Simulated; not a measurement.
# Charge state +1 of V_Mg in MgH2 (Pbcn), part 2 of 2

One charge state (+1) of a vacancy in MgH2 (Pbcn), run in a cell of 72 host atoms with 1 Mg taken out.

Plane-wave PAW DFT, PBEsol; relaxation and single points of a defect supercell at fixed charge in a uniform background.

So far: Starting point; Relaxing the atoms, PBEsol.

**2. Relaxing the atoms, PBEsol (continued)**

Level of this step: plane-wave PAW DFT, PBEsol; relaxation of all atoms of a defect supercell at fixed charge in a uniform background.

Step by step (22 of 29):

```csv
step,energy less that of the first step (eV),largest force component (eV/Å)
1,0.0000,0.4093
2,-0.5203,0.2117
4,-0.6977,0.1182
5,-0.7573,0.1459
6,-0.8336,0.2094
8,-1.2492,0.8653
9,-1.1812,3.2048
10,-1.4265,0.4041
12,-1.5997,0.1396
13,-1.6908,0.2955
14,-1.8862,0.7139
16,-2.4000,0.3722
17,-2.5842,0.5821
18,-2.8088,0.6119
20,-2.8978,0.2312
21,-2.9318,0.1360
22,-2.9506,0.0550
24,-2.9541,0.1153
25,-2.9558,0.0341
26,-2.9590,0.0212
28,-2.9598,0.0073
29,-2.9598,0.0073
```

Relaxation steps 9, 19 were tried and not accepted.

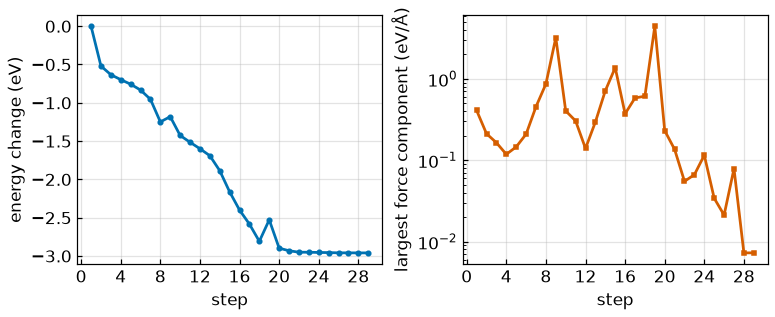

Energy and largest force along the relaxation.

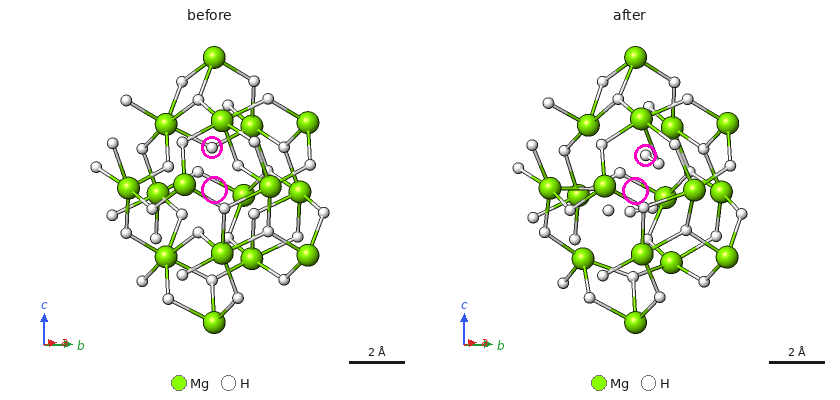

Before and after: the atoms that start within 5 Å of the centre. H70, which moves most, is ringed if it is among them. A ring with no atom in it marks the empty centre.

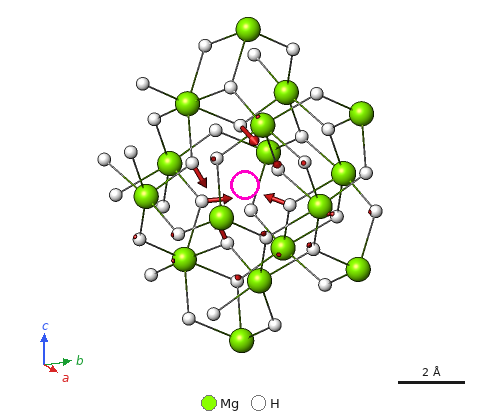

Displacements in the relaxation from the typed sites near the centre, scaled, the mean shift taken out; the longest in the cell stands for 1.67 Å. A ring marks the centre wherever it is empty.

The atoms that moved most (Å, from the sites as typed, ahead of the random displacement, the mean shift of all atoms taken out):

```csv
atom,dx,dy,dz,length
H70,1.405,0.849,-0.316,1.672
H58,-0.147,1.007,0.133,1.027
H49,0.036,0.504,-0.798,0.945
H26,0.206,-0.356,0.844,0.939
H64,-0.078,-0.865,0.263,0.908
H68,-0.378,-0.103,0.125,0.411
H35,0.158,0.051,0.154,0.227
H21,-0.117,-0.136,0.089,0.200
```

The largest force component ends at 0.0073 eV/Å, within the tolerance of 0.02 eV/Å. The energy fell by 2.96 eV, counted from the randomly displaced start.

The atoms nearest to the centre after the run:

```csv
atom,distance (Å)
H70,1.437
H64,1.445
H58,1.451
H49,1.457
H26,1.619
H68,1.684
H21,2.901
H52,3.038
Mg38,3.039
```

Among the atoms that came to bonding distance: H68–H70 0.82 Å (from 2.83); H58–H64 0.84 Å (from 2.70); H26–H49 0.87 Å (from 2.70).

**3. Single point**

The relaxed structure is kept and the sampling changed to a 2×2×2 shifted mesh. This run also reports how far each state near the gap is spread, and the spin density at the nuclei.

The sampling is now a 2×2×2 shifted mesh.

qp1_M3.point/input.yaml reads:

```yaml
crystal:
  checkpoint: "../qp1_M3.relax.run"
  host: checkpoint
total_charge: 1
basis:
  ecutwfc: 420
  xc_grid: 2
hamiltonian:
  xc: pbesol
kpoints:
  mp_grid: { grid: [2, 2, 2], shift: [0.5, 0.5, 0.5] }
magnetization:
  spin_polarized: true
  initial_magnetization: 3
  spin_locking: { lock_magnetization: hard }
scf:
  occupations: { method: fermi_dirac, width: 0.01 }
  max_iter: 60
output:
  forces: true
  eigenvalues: true
  charged_corrections:
    epsilon: [4.23, 4.33, 4.34]
    static_epsilon: [11.82, 11.4, 11.83]
    defect_position: [0.556157, 0.612315, 0.625]
  eigenstates: { localisation: true }
  populations: true
  efg: {}
checkpoint:
  read: "../qp1_M3.relax.run"
  write: "../qp1_M3.point.run"
  compress: false
  write_wavefunctions: false
  write_every: 100000
```

On the command line:

```sh
$ dft run input.yaml --threads 4 --pin off --max-ram 6594MiB --backend cpu --events-out ev --progress --plain --runs-dir out
```

Numbers of over 12 decimals in the logs are rounded to 6 here.

Output:

```text
[...]
crystal.checkpoint: the structure is that of <dir>, a `relax` run, at its step 29: its result, under pbesol at a charge of 1 e; 71 atoms read, 0 with a starting moment; crystal.structure_sha256 for this input is
[...]
Crystal: 71 atoms, lattice volume = 709.006 Å³
Basis set: ecut = 420 eV, 13899 PW (Γ), exchange–correlation on 144×96×144 points (8 copies of the dense FFT grid, shifted against one another)
Bands: 211, of which v1, the nominal top of the filled ones, is band 139 counted from 1 (138 counted from 0)
Symmetry: 1 space group operations
[...]
k-points: 4 of 8 (time reversal used)
[...]
Starting moments: Σ|m| = 3 μB on 71 of 71 sites; this step starts from the density that it was given
[...]
SCF iter   7: F=-44739.492852 eV  HF=-44739.492852 eV  |F-HF|=4.22e-10  |Δ(HF+E_count)|=   3.56e-8  Δρ=1.83e-7 (↑1.72e-7 ↓1.83e-7)  dr2=1.02e-9  dr2_m=5.72e-11  M=3.000 μB ∫|m|=3.033 μB  ethr=1.22e-11  ⟨swp⟩=3.0  Hψ=3699  notcnv=0
SCF 1 converged in 7 iterations: F = -44739.492852 eV  dr2 = 1.02e-9
[...]
SCF converged after 7 iterations
Stability checked in part: among states of this total moment the steps that led to this state did not find it unstable. No probe was made; neither looks for a lower state of another moment (fixed_total_moment; see scf.lower_state_search)
Magnetization: 3.0000 μB (140.0000 up, 137.0000 down)
Absolute magnetization: 3.0329 μB (∫|ρ↑−ρ↓|, with the PAW one-centre terms)
[...]
Per-site moments (μB) at R_I (Å): [(0.000734175, 0.785931), (0.023566, 0.772759), (0.00111352, 0.787624), [... 68 left out ...]
Free energy (F): -44739.492852 eV
[...]
Internal energy: -44739.492852 eV  (E = F + TS)
E sigma→0 (E₀):  -44739.492852 eV
Fermi energy:    4.661949 (↑ 5.194772, ↓ 3.223964) eV
[...]
--- Forces (eV/Å), atoms counted from 1 ---
  atom   1  Mg    -0.01707863    -0.01776675     0.00326854
  atom   2  Mg    -0.04630050     0.05840255    -0.01747810
  [... 18 atoms left out ...]
  atom  21  H     -0.01675600     0.02277281    -0.03607514
  [... 4 atoms left out ...]
  atom  26  H     -0.05108891    -0.01696424     0.02417008
  [... 11 atoms left out ...]
  atom  38  Mg    -0.00551237    -0.02820842     0.05878950
  [... 10 atoms left out ...]
  atom  49  H      0.06512977    -0.04286861    -0.07994920
  [... 2 atoms left out ...]
  atom  52  H      0.00887608    -0.00032124     0.00376777
  [... 5 atoms left out ...]
  atom  58  H     -0.02585152     0.03150059     0.01545747
  [... 5 atoms left out ...]
  atom  64  H      0.02330755     0.01114159    -0.01091446
  [... 3 atoms left out ...]
  atom  68  H     -0.00083016    -0.11492041     0.01805382
  [... 1 atom left out ...]
  atom  70  H     -0.06740579     0.14306227     0.01037791
  [... 1 atom left out ...]
  max |Σ_I F_I| component: 1.90e-5 eV/Å
--- PAW observables at the nuclei: V_zz in 10²¹ V/m², potentials from the cell's mean, atoms counted from 1 ---
  [... 2 lines on atoms farther from the defect left out ...]
  atom   2  Mg V_zz =    +0.863810   η = 0.5074   by run symmetry: allowed
            electrostatic potential = -1096.758770 V   contact ρ = 7763.911860 e/Å³   contact ρ_s (e/Å³): all electrons +1.990327, valence +1.966982
  [... 36 lines on atoms farther from the defect left out ...]
  atom  21  H  V_zz =    -0.445161   η = 0.5834   by run symmetry: allowed
[...]
atom  26  H  V_zz =    +1.498402   η = 0.0505   by run symmetry: allowed
[...]
atom  38  Mg V_zz =    -0.903564   η = 0.9511   by run symmetry: allowed
[...]
atom  49  H  V_zz =    +1.407703   η = 0.2763   by run symmetry: allowed
[...]
atom  52  H  V_zz =    -0.509519   η = 0.6895   by run symmetry: allowed
[...]
atom  58  H  V_zz =    +1.746616   η = 0.0222   by run symmetry: allowed
[...]
atom  64  H  V_zz =    +1.871847   η = 0.1127   by run symmetry: allowed
[...]
atom  68  H  V_zz =    +2.120862   η = 0.1250   by run symmetry: allowed
[...]
atom  70  H  V_zz =    +1.899208   η = 0.0748   by run symmetry: allowed
[...]
F Makov-Payne    = n/a  (the rows are of the electrons' constant alone; dft place-levels tells what screens the charge)
[...]
--- Band table (eV; the first three rows and the last of 8) ---
[...]
[... further k-points left out ...]
--- Löwdin populations: 71 sites ---
  site symbol       q [e]    m [muB]
     0     Mg      8.5674     0.0029
     1     Mg      8.7125     0.2009
  [... 18 atoms left out ...]
    20      H      1.6455     0.0048
  [... 4 atoms left out ...]
    25      H      1.1593     0.2013
  [... 11 atoms left out ...]
    37     Mg      8.7357     0.2185
  [... 10 atoms left out ...]
    48      H      1.1589     0.1549
  [... 2 atoms left out ...]
    51      H      1.6506     0.0082
  [... 5 atoms left out ...]
    57      H      1.1099     0.1308
  [... 5 atoms left out ...]
    63      H      1.1512     0.1510
  [... 3 atoms left out ...]
    67      H      1.1318     0.1016
  [... 1 atom left out ...]
    69      H      1.0572     0.0982
  [... 1 atom left out ...]
  spilling = 0.009413 (of n_electrons = 277.000000)
```

Run time: 76 s. Hardware: 4 threads of Arm Neoverse V2, shared host; peak memory 3.1 GiB.

Reading the cycles: dr2 is the Hartree energy of the density residual (eV), the measure of convergence; HF is the Harris–Foulkes estimate of the energy, which meets the free energy F at convergence.

Under PBEsol at a 2×2×2 shifted mesh the largest force component on this structure is 0.14 eV/Å, so it isn't at rest in these settings.

States next to the filling edge at the first k-point, on the run's own zero (eigenstates.tsv). The participation number counts the atoms that a state is spread over, of 71; bands count from 0.

```csv
spin,band,energy (eV),occupation,participation,largest share on,share
down,131,1.525,1.00,30.5,H27,0.10
down,132,1.606,1.00,34.9,H62,0.07
down,133,1.629,1.00,32.5,H21,0.07
down,134,1.717,1.00,32.6,H48,0.06
down,135,1.740,1.00,39.6,H56,0.05
down,136,1.890,1.00,29.7,H29,0.06
down,137,4.600,0.00,21.1,H49,0.11
down,138,5.089,0.00,17.2,H58,0.14
down,139,5.588,0.00,30.8,H70,0.10
down,140,5.928,0.00,61.8,Mg38,0.04
down,141,6.103,0.00,60.2,Mg46,0.04
up,134,1.686,1.00,33.0,H34,0.07
up,135,1.700,1.00,35.5,H54,0.07
up,136,1.861,1.00,29.9,H29,0.06
up,137,3.640,1.00,17.3,H49,0.13
up,138,4.170,1.00,13.7,H58,0.17
up,139,4.768,1.00,21.5,H70,0.11
up,140,5.659,0.00,56.2,Mg46,0.04
up,141,5.782,0.00,52.6,H64,0.04
up,142,5.984,0.00,63.2,Mg38,0.03
up,143,6.142,0.00,61.9,H21,0.03
up,144,6.354,0.00,56.8,Mg12,0.04
```

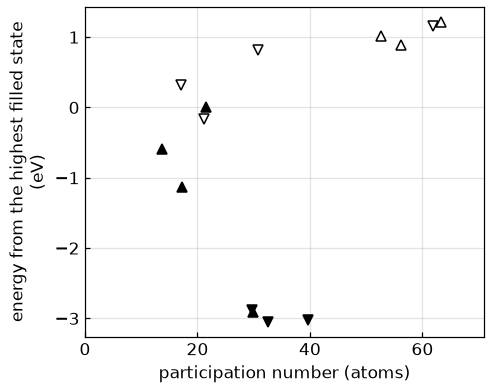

States next to the filling edge at the first k-point: energy against spread. Filled marks are occupied, open marks empty; triangles up and down are the spins.

Under PBEsol at the first k-point of a 2×2×2 shifted mesh, the highest filled state is spin up, spread over 22 of 71 atoms, and the lowest empty one, 0.17 eV below it, is spin down, spread over 21 of 71 atoms.

Löwdin populations of the atoms near the centre, and their excess over far atoms of the same element, which can also hold differences between inequivalent host sites (the log counts sites from 0):

```csv
atom,distance from the centre (Å),electrons,excess
H70,1.44,1.057,-0.609
H64,1.45,1.151,-0.515
H58,1.45,1.110,-0.556
H49,1.46,1.159,-0.507
H26,1.62,1.159,-0.507
H68,1.68,1.132,-0.534
H21,2.90,1.645,-0.021
H52,3.04,1.651,-0.015
```

The atoms' spheres hold 0.44 of the 3 μB, none over 0.03 μB.

Isotropic hyperfine couplings from the contact spin densities (Fermi contact term with core polarisation, no dipolar part), the largest:

```csv
atom,isotope,distance from the centre (Å),contact spin density (e/Å³),A (MHz)
H26,1H,1.62,0.210,46.5
H64,1H,1.45,0.159,35.0
H49,1H,1.46,0.142,31.4
H68,1H,1.68,0.128,28.2
Mg2,25Mg,3.18,1.99,-26.9
Mg38,25Mg,3.04,1.75,-23.7
Mg46,25Mg,3.43,1.61,-21.8
Mg41,25Mg,3.50,1.52,-20.6
H51,1H,3.62,0.0818,18.1
H58,1H,1.45,0.0590,13.0
```

From the caveats of place-levels on the PBEsol run of this state at a 2×2×2 shifted mesh, each cut to its opening words:

- charge +1 (3 μB): how wide its charge is, is not read beside other atoms or cores, and a band state would take no correction
- charge +1 (3 μB): its sublattices stand up to 0.0693 Å off the host's, which by the two runs' forces adds about +0.01 eV to its energy against the host's, and moves the band [...]
- charge +1 (3 μB): its moments are held at its close (magnetization.spin_locking), by a field of 0.106 eV a Bohr magneton, and its energy and levels are of the state that this [...]

**4. Results**

- charge: +1
- total moment: 3.00 μB, locked in the input
- energy over the lowest state of this charge, uncorrected: 2.39 eV
- energy gained in the first finished relaxation of this state as set up: 2.96 eV, from the randomly displaced start
- largest displacement from the ideal sites: 1.67 Å
- atoms nearest to the centre: H 1.44, H 1.45, H 1.45, H 1.46, H 1.62, H 1.68 Å
- correction by place-levels, image charge and alignment (PBEsol): -0.10 eV
- highest filled state at the first k-point: spin up, spread over 22 of 71 atoms
- lowest empty state at the first k-point: 0.17 eV below it, spin down, spread over 21 of 71 atoms
- largest contact hyperfine coupling: 46 MHz (1H, H26)

In words: At charge +1 the cell relaxes by 2.96 eV from its start (a figure that depends in part on that start) in its first finished relaxation; after the last one (PBEsol) atoms stand up to 1.67 Å from the ideal sites; at the first k-point the highest filled state is spread over 22 of 71 atoms and the lowest empty one lies 0.17 eV below it. place-levels (PBEsol) holds charge +1 at 1 μB (lowest) and 3 μB (2.39 eV over the lowest), and puts (+1/0) at 0.98 eV above the valence top, with a gap of 3.39 eV. Another run of this charge, with another spin or start, lies 2.39 eV lower under PBEsol at a 2×2×2 shifted mesh, so this is not the ground state. The energy fell by 2.960 eV from the randomly displaced start; against the sites as typed, H70 ends farthest off, by 1.67 Å, once the mean shift is taken out. Keep in mind: the images are only 7.0 Å apart; PBEsol makes the gap too small and tends to spread out bound carriers; force components of up to 0.14 eV/Å remain in a run at the final settings.

[Logs are printed without paths, hosts, clocks, repeated set-up lines and the standing remarks that a program may print on its own settings, such as how far it seeks lower states.]

[Hosts, paths, dates, database ids (printed as entryN), source tags and the programs' standing remarks are cut or masked in the printed files.]

[A defect's name tells the site on which it was built; relaxed atoms can leave that site.]

[For some hosts the program warned that the k-mesh of the response run may be too coarse for force constants and the static dielectric constant; such warnings are not shown here.]
